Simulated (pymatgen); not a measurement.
# Powder pattern of KSrPO₄

KSrPO₄ is orthorhombic, space group Pnma (No. 62). What is shown is a simulation from the crystal structure: Cu Kα radiation (1.5418 Å), from 1° to 40°, kinematic theory, the atoms at rest. Lines under 0.5 % of the strongest are left out.

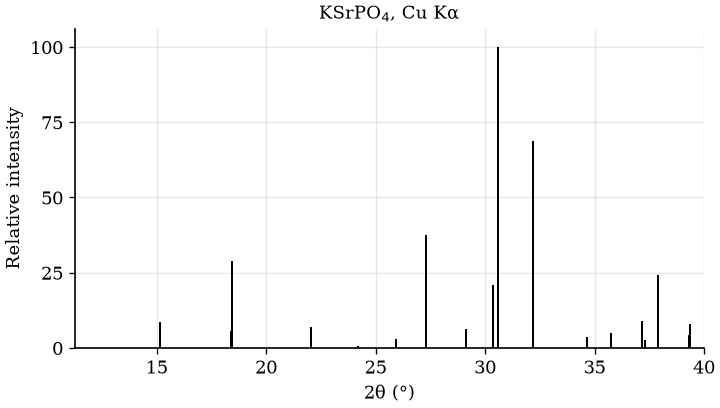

## Questions

1. Which spacing of lattice planes gives the strongest line?
2. Where would the line at 18.42° stand with Mo Kα radiation (0.71073 Å)?

## Answers

1. d = λ / (2 sin θ) = 1.5418 / (2 × sin 15.295°) = 2.922 Å; the planes are (211).
2. The spacing stays at 4.817 Å, so sin θ = 0.71073 / (2 × 4.817) = 0.0738 and 2θ = 8.5°.

The run (pymatgen, X-ray powder pattern, KSrPO4) took 1.6 s on 1 thread of Arm Neoverse V1, shared host.
